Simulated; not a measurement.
Geometry relaxation of Al3O (part 1 of 2)

Al3O (slab, 4 atoms in the cell), computed with DFT LDA, scalar-relativistic, plane waves, PAW, no spin polarisation.

The structure derives from an entry of the Crystallography Open Database. The input holds or restrains some coordinates. Forces given for the steps count only the free coordinates. Figures and captions count atoms from 1; the log counts them from 0 in places.

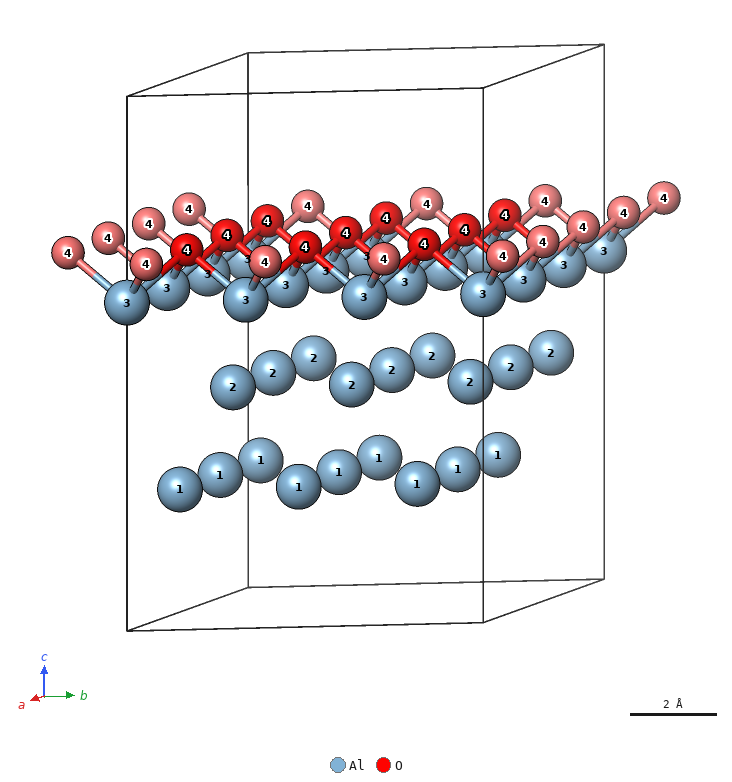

*The input geometry (ball-and-stick view of the 3 × 3 repeat of the cell, with the vacuum cut short, seen slightly off an axis; neighbours outside the cell are drawn fainter; atoms are numbered from 1 in the order of the input). An atom can appear more than once, as a periodic image.*

## The input
```yaml
crystal:
  lattice:
    - [2.8168432364, 0.0, 0.0]
    - [-1.4084216182, 2.4394578012, 0.0]
    - [0.0, 0.0, 20.0321727773]
  atoms:
    - { symbol: Al, position: [0.6666666667, 0.3333333333, 0.1996787889] }
    - { symbol: Al, position: [0.3333333333, 0.6666666667, 0.312809709] }
    - { symbol: Al, position: [0.0, 0.0, 0.4259234818] }
    - { symbol: O, position: [0.5, 0.3333333333, 0.4781329366] }
basis:
  ecutwfc: 420
kpoints:
  mp_grid: { grid: [12, 12, 1] }
hamiltonian:
  xc: lda
scf:
  occupations: { method: gaussian, width: 0.1 }
output:
  forces: true
  eigenvalues: true
relax:
  adjacent_minimum: "off"
  f_tol: 0.025
  max_steps: 16
  constraints: [{ sites: [0, 1, 2] }, { sites: [3], fix: xy }]
efield:
  axis: 3
  dipole_correction: true
  ramp_width: 0.04
```

Run on 1 thread of Intel Xeon (Granite Rapids), 32 GiB of memory available, shared host.

Run as:
```bash
dft run input.yaml --threads 1 --pin off --max-ram 3072MiB --backend cpu --events-out ev --progress --plain --runs-dir out
```

## Output
```
Engine: dft, x86_64-unknown-linux-gnu
Pseudopotentials: kind: paw
Pseudopotential: Al, paw, valence charge 3, recommended cutoff 420 eV (normal), Al.paw
Pseudopotential: O, paw, valence charge 6, recommended cutoff 420 eV (normal), O.paw
Functional definition: SPW92
  exchange = slater_x
  correlation = pw_c
Crystal: 4 atoms, lattice volume = 137.652 Å³
Basis set: ecut = 420 eV, 2719 PW (Γ)
Bands: 12, of which v1, the nominal top of the filled ones, is band 8 counted from 1 (7 counted from 0)
Symmetry: 1 space group operations
Space group: P1 (ITA 1), of the structure as read, at distance tolerance 5.2e-5 Å
k-points: 74 of 144 (time reversal used)
Non-local potential: Al, projectors of the file, l = 0: 2, l = 1: 2, l = 2: 1
Non-local potential: O, projectors of the file, l = 0: 2, l = 1: 2, l = 2: 1
PAW form: soft (Blöchl's): semilocal exchange-correlation on the pseudo side does not see the compensation charge
PAW frozen core: Al, regenerated for the run's functional, and the local potential with it (the file was generated under x = pbe(κ = 0.804, μ = 0.2195149727645171), c = pbe(β = 0.06672455060314922))
PAW frozen core: O, regenerated for the run's functional, and the local potential with it (the file was generated under x = pbe(κ = 0.804, μ = 0.2195149727645171), c = pbe(β = 0.06672455060314922))
PAW one-centre angular grid: Al, 110 points (default); XC on 64 Gauss nodes
PAW one-centre angular grid: O, 110 points (default); XC on 64 Gauss nodes
Initial density: superposition of atomic densities (neutral atoms: chi_scale 0, normalization atom), corrected by the library's trained network
Initial wavefunctions: pseudopotential atomic-orbital guess
Functional: x = slater, c = lda
SCF iter   1: F=—  HF=-2093.863743 eV  |F-HF|=—  |Δ(HF+E_count)|=         —  Δρ=6.15e-3  dr2=2.50e-1  ethr=1.77e-3  p=-0.142 e·Å  D=-1.87e-1 V/Å  ΔV_dip=3.74 eV  dr2_dipole=6.74e-2  V_vac-E_F(+/−)=8.03/4.29 eV  ⟨swp⟩=9.4  Hψ=8460  notcnv=0
efield: sawtooth ramp at fractional position 0.8189 (placed from the atoms, in the widest stretch of the axis that holds none; the zero of the levels goes with the place), width 0.0400; the density the first Hamiltonian is built on has a dipole p = -0.142 e·Å; the dipole correction subtracts the counter field D = -1.87e-1 V/Å, which shifts the + side's vacuum level by +3.74 eV against the − side's; the planar-averaged density in the ramp window peaks in size at 2.7e-5 e/Å³
preconditioner: auto → LDOS  [metal: Δε(μ)=0.025 eV  Ē_g=7.379 eV  σ=0.100 eV  W_gap=0.14  n_scr=12 (ndim 8)  ℏωp=11.4 eV  f_vac=0.529  D(μ)=1.49/eV (n_scr^D=8)  β→1.0]
SCF iter   2: F=—  HF=-2093.844794 eV  |F-HF|=—  |Δ(HF+E_count)|=   1.89e-2  Δρ=5.84e-3  dr2=3.82e-2  ethr=1.66e-3  p=-0.173 e·Å  D=-2.27e-1 V/Å  ΔV_dip=4.56 eV  dr2_dipole=1.59e-5  V_vac-E_F(+/−)=8.44/3.89 eV  ⟨swp⟩=2.5  Hψ=2185  notcnv=0  defer=24
SCF iter   3: F=—  HF=-2093.836421 eV  |F-HF|=—  |Δ(HF+E_count)|=   8.37e-3  Δρ=2.10e-3  dr2=7.95e-3  ethr=2.55e-4  p=-0.163 e·Å  D=-2.14e-1 V/Å  ΔV_dip=4.30 eV  dr2_dipole=4.02e-4  V_vac-E_F(+/−)=8.29/3.99 eV  ⟨swp⟩=2.1  Hψ=1710  notcnv=0  defer=28
SCF iter   4: F=—  HF=-2093.835078 eV  |F-HF|=—  |Δ(HF+E_count)|=   1.34e-3  Δρ=3.34e-4  dr2=7.98e-4  ethr=5.30e-5  p=-0.165 e·Å  D=-2.16e-1 V/Å  ΔV_dip=4.33 eV  dr2_dipole=1.77e-4  V_vac-E_F(+/−)=8.31/3.98 eV  ⟨swp⟩=2.9  Hψ=1647  notcnv=0  defer=26
SCF iter   5: F=—  HF=-2093.835021 eV  |F-HF|=—  |Δ(HF+E_count)|=   5.66e-5  Δρ=9.47e-5  dr2=2.85e-5  ethr=5.32e-6  p=-0.165 e·Å  D=-2.17e-1 V/Å  ΔV_dip=4.35 eV  dr2_dipole=2.54e-6  V_vac-E_F(+/−)=8.32/3.97 eV  ⟨swp⟩=1.2  Hψ=926  notcnv=0  defer=26
SCF iter   6: F=-2093.835023 eV  HF=-2093.835026 eV  |F-HF|=3.10e-6  |Δ(HF+E_count)|=   4.75e-6  Δρ=4.64e-5  dr2=3.29e-6  ethr=1.04e-7  p=-0.165 e·Å  D=-2.17e-1 V/Å  ΔV_dip=4.35 eV  dr2_dipole=2.90e-7  V_vac-E_F(+/−)=8.32/3.97 eV  ⟨swp⟩=11.5  Hψ=6065  notcnv=0
SCF 1 converged in 6 iterations: F = -2093.835023 eV  dr2 = 3.29e-6
  greatest PAW one-centre occupation: 0.871 electrons in one spin orbital (limit 2), on the O atom at site 3 (counted from 0), in its partial waves of l = 0
relax step   1: F+E_penalty+E_count = -2093.83502284 eV  Δ(F+E_penalty+E_count) = +0.000e0 eV  max|allowed force component| = 1.944e0 eV/Å  Δτ_max = 0.0000 Å  (6 SCF iters, dr2 threshold 1.56e-5 eV, accepted)
Initial density: handed on by an earlier stage of this run
Initial wavefunctions: those handed on with the density
iter 1 solved again at ethr=9.21e-5 eV; its pass at ethr=3.10e-3 eV (dr2=1.38e-2 eV) is discarded
SCF iter   1: F=—  HF=-2093.904050 eV  |F-HF|=—  |Δ(HF+E_count)|=         —  Δρ=3.53e-3  dr2=1.37e-2  ethr=9.21e-5  p=-0.165 e·Å  D=-2.17e-1 V/Å  ΔV_dip=4.35 eV  dr2_dipole=1.31e-3  V_vac-E_F(+/−)=8.31/3.97 eV  ⟨swp⟩=2.4  Hψ=4609  notcnv=0  defer=27
efield: sawtooth ramp at fractional position 0.8189 (handed on by an earlier solve), width 0.0400; the density the first Hamiltonian is built on has a dipole p = -0.165 e·Å; the dipole correction subtracts the counter field D = -2.17e-1 V/Å, which shifts the + side's vacuum level by +4.35 eV against the − side's; the planar-averaged density in the ramp window peaks in size at 9.7e-7 e/Å³
preconditioner: auto → LDOS  [metal: Δε(μ)=0.008 eV  Ē_g=7.433 eV  σ=0.100 eV  W_gap=0.05  n_scr=12 (ndim 8)  ℏωp=11.4 eV  f_vac=0.532  D(μ)=1.58/eV (n_scr^D=8)  β→1.0]
SCF iter   2: F=—  HF=-2093.901507 eV  |F-HF|=—  |Δ(HF+E_count)|=   2.54e-3  Δρ=2.66e-3  dr2=8.23e-3  ethr=9.16e-5  p=-0.148 e·Å  D=-1.94e-1 V/Å  ΔV_dip=3.89 eV  dr2_dipole=1.30e-5  V_vac-E_F(+/−)=7.86/3.97 eV  ⟨swp⟩=3.4  Hψ=1956  notcnv=0  defer=27
SCF iter   3: F=—  HF=-2093.898419 eV  |F-HF|=—  |Δ(HF+E_count)|=   3.09e-3  Δρ=2.61e-4  dr2=1.21e-4  ethr=5.49e-5  p=-0.156 e·Å  D=-2.05e-1 V/Å  ΔV_dip=4.10 eV  dr2_dipole=2.18e-5  V_vac-E_F(+/−)=8.07/3.97 eV  ⟨swp⟩=2.1  Hψ=1461  notcnv=0  defer=27
SCF iter   4: F=—  HF=-2093.898394 eV  |F-HF|=—  |Δ(HF+E_count)|=   2.43e-5  Δρ=1.33e-4  dr2=2.79e-5  ethr=6.67e-7  p=-0.155 e·Å  D=-2.04e-1 V/Å  ΔV_dip=4.09 eV  dr2_dipole=5.21e-6  V_vac-E_F(+/−)=8.06/3.97 eV  ⟨swp⟩=8.1  Hψ=6491  notcnv=0
SCF iter   5: F=-2093.898391 eV  HF=-2093.898392 eV  |F-HF|=6.56e-7  |Δ(HF+E_count)|=   2.56e-6  Δρ=2.45e-5  dr2=1.36e-6  ethr=1.86e-7  p=-0.155 e·Å  D=-2.04e-1 V/Å  ΔV_dip=4.09 eV  dr2_dipole=1.89e-7  V_vac-E_F(+/−)=8.06/3.97 eV  ⟨swp⟩=6.4  Hψ=4258  notcnv=0
SCF 2 converged in 5 iterations: F = -2093.898391 eV  dr2 = 1.36e-6
relax step   2: F+E_penalty+E_count = -2093.89839107 eV  Δ(F+E_penalty+E_count) = -6.337e-2 eV  max|allowed force component| = 1.099e0 eV/Å  Δτ_max = 0.0415 Å  (5 SCF iters, dr2 threshold 1.00e-4 eV, accepted)
SCF iter   1: F=—  HF=-2093.935572 eV  |F-HF|=—  |Δ(HF+E_count)|=         —  Δρ=4.15e-3  dr2=2.16e-2  ethr=1.29e-3  p=-0.155 e·Å  D=-2.04e-1 V/Å  ΔV_dip=4.09 eV  dr2_dipole=2.97e-3  V_vac-E_F(+/−)=8.05/3.96 eV  ⟨swp⟩=2.9  Hψ=3139  notcnv=0  defer=27
efield: sawtooth ramp at fractional position 0.8189 (handed on by an earlier solve), width 0.0400; the density the first Hamiltonian is built on has a dipole p = -0.155 e·Å; the dipole correction subtracts the counter field D = -2.04e-1 V/Å, which shifts the + side's vacuum level by +4.09 eV against the − side's; the planar-averaged density in the ramp window peaks in size at 2.3e-6 e/Å³
preconditioner: auto → LDOS  [metal: Δε(μ)=0.012 eV  Ē_g=7.583 eV  σ=0.100 eV  W_gap=0.06  n_scr=12 (ndim 8)  ℏωp=11.4 eV  f_vac=0.534  D(μ)=1.57/eV (n_scr^D=8)  β→1.0]
SCF iter   2: F=—  HF=-2093.931106 eV  |F-HF|=—  |Δ(HF+E_count)|=   4.47e-3  Δρ=3.32e-3  dr2=1.29e-2  ethr=1.44e-4  p=-0.133 e·Å  D=-1.75e-1 V/Å  ΔV_dip=3.50 eV  dr2_dipole=6.16e-5  V_vac-E_F(+/−)=7.46/3.96 eV  ⟨swp⟩=3.4  Hψ=2603  notcnv=0  defer=27
SCF iter   3: F=—  HF=-2093.926203 eV  |F-HF|=—  |Δ(HF+E_count)|=   4.90e-3  Δρ=3.62e-4  dr2=1.89e-4  ethr=8.61e-5  p=-0.143 e·Å  D=-1.88e-1 V/Å  ΔV_dip=3.77 eV  dr2_dipole=2.79e-5  V_vac-E_F(+/−)=7.73/3.96 eV  ⟨swp⟩=2.1  Hψ=1467  notcnv=0  defer=27
SCF iter   4: F=—  HF=-2093.926159 eV  |F-HF|=—  |Δ(HF+E_count)|=   4.43e-5  Δρ=1.44e-4  dr2=3.66e-5  ethr=5.03e-7  p=-0.143 e·Å  D=-1.88e-1 V/Å  ΔV_dip=3.76 eV  dr2_dipole=7.50e-6  V_vac-E_F(+/−)=7.72/3.96 eV  ⟨swp⟩=8.5  Hψ=6664  notcnv=0
SCF iter   5: F=-2093.926156 eV  HF=-2093.926157 eV  |F-HF|=1.08e-6  |Δ(HF+E_count)|=   2.23e-6  Δρ=2.88e-5  dr2=2.19e-6  ethr=2.44e-7  p=-0.143 e·Å  D=-1.87e-1 V/Å  ΔV_dip=3.76 eV  dr2_dipole=3.14e-7  V_vac-E_F(+/−)=7.71/3.96 eV  ⟨swp⟩=6.9  Hψ=4329  notcnv=0
SCF 3 converged in 5 iterations: F = -2093.926156 eV  dr2 = 2.19e-6
relax step   3: F+E_penalty+E_count = -2093.92615564 eV  Δ(F+E_penalty+E_count) = -2.776e-2 eV  max|allowed force component| = 1.590e-2 eV/Å  Δτ_max = 0.0492 Å  (5 SCF iters, dr2 threshold 7.55e-5 eV, accepted)
iter 1 solved again at ethr=1.46e-8 eV; its pass at ethr=3.10e-3 eV (dr2=2.19e-6 eV) is discarded
SCF iter   1: F=—  HF=-2093.926157 eV  |F-HF|=—  |Δ(HF+E_count)|=         —  Δρ=2.88e-5  dr2=2.19e-6  ethr=1.46e-8  p=-0.143 e·Å  D=-1.87e-1 V/Å  ΔV_dip=3.76 eV  dr2_dipole=3.14e-7  V_vac-E_F(+/−)=7.71/3.96 eV  ⟨swp⟩=1.0  Hψ=3552  notcnv=0
efield: sawtooth ramp at fractional position 0.8189 (handed on by an earlier solve), width 0.0400; the density the first Hamiltonian is built on has a dipole p = -0.143 e·Å; the dipole correction subtracts the counter field D = -1.87e-1 V/Å, which shifts the + side's vacuum level by +3.76 eV against the − side's; the planar-averaged density in the ramp window peaks in size at 2.7e-6 e/Å³
preconditioner: auto → LDOS  [metal: Δε(μ)=0.005 eV  Ē_g=7.604 eV  σ=0.100 eV  W_gap=0.03  n_scr=12 (ndim 8)  ℏωp=11.4 eV  f_vac=0.534  D(μ)=1.58/eV (n_scr^D=8)  β→1.0]
SCF iter   2: F=—  HF=-2093.926157 eV  |F-HF|=—  |Δ(HF+E_count)|=   6.37e-7  Δρ=8.63e-6  dr2=2.27e-7  ethr=1.46e-8  p=-0.143 e·Å  D=-1.88e-1 V/Å  ΔV_dip=3.76 eV  dr2_dipole=5.51e-8  V_vac-E_F(+/−)=7.71/3.96 eV  ⟨swp⟩=2.1  Hψ=1278  notcnv=0
SCF iter   3: F=-2093.926157 eV  HF=-2093.926157 eV  |F-HF|=6.39e-8  |Δ(HF+E_count)|=   8.21e-8  Δρ=5.24e-6  dr2=8.12e-8  ethr=6.67e-10  p=-0.143 e·Å  D=-1.87e-1 V/Å  ΔV_dip=3.76 eV  dr2_dipole=1.89e-11  V_vac-E_F(+/−)=7.71/3.96 eV  ⟨swp⟩=7.0  Hψ=4254  notcnv=0
SCF 4 converged in 3 iterations: F = -2093.926157 eV  dr2 = 8.12e-8
relax step   4: F+E_penalty+E_count = -2093.92615738 eV  Δ(F+E_penalty+E_count) = -1.734e-6 eV  max|allowed force component| = 1.613e-2 eV/Å  Δτ_max = 0.0000 Å  (3 SCF iters, accepted)
```

Run time: the LDA relaxation behind this (4 atoms in its input) took 25 s (wall time) on one thread of Intel Xeon 6975P-C (Granite Rapids). The machine was shared with other jobs. The program was a development build.
